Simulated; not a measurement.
# Atoms in Rb₂SnBr₆

Rb₂SnBr₆ (space group Fm3̄m, No. 225), with a = 10.329 Å. The picture shows the structure after relaxing cell and atoms with LDA.

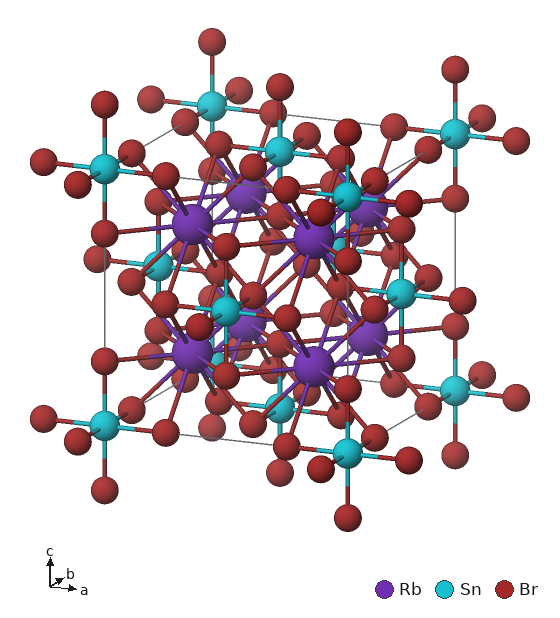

Atoms beyond the cell are drawn where they complete the neighbours of those inside.

Each Rb has twelve Br neighbours, 3.65 Å away, at the corners of a regular cuboctahedron. Each Sn has six Br neighbours, 2.59 Å away, at the corners of a regular octahedron. The RbBr₁₂ cuboctahedra share faces and corners with one another. No two SnBr₆ octahedra have an atom in common. Each Br is bound to four Rb and one Sn. The bonds link all atoms into one three-dimensional net.

With 4 formula units in a cell of 1102.0 Å³ the density is 4.64 g/cm³. The run says nothing on whether this crystal structure is the stable one.

Run time: 24 s on 1 thread of Intel Xeon 6975P-C (Granite Rapids), shared host (cell relaxation, LDA, Rb2SnBr6, 9 atoms, k-mesh 5×5×5, cutoff 420 eV).
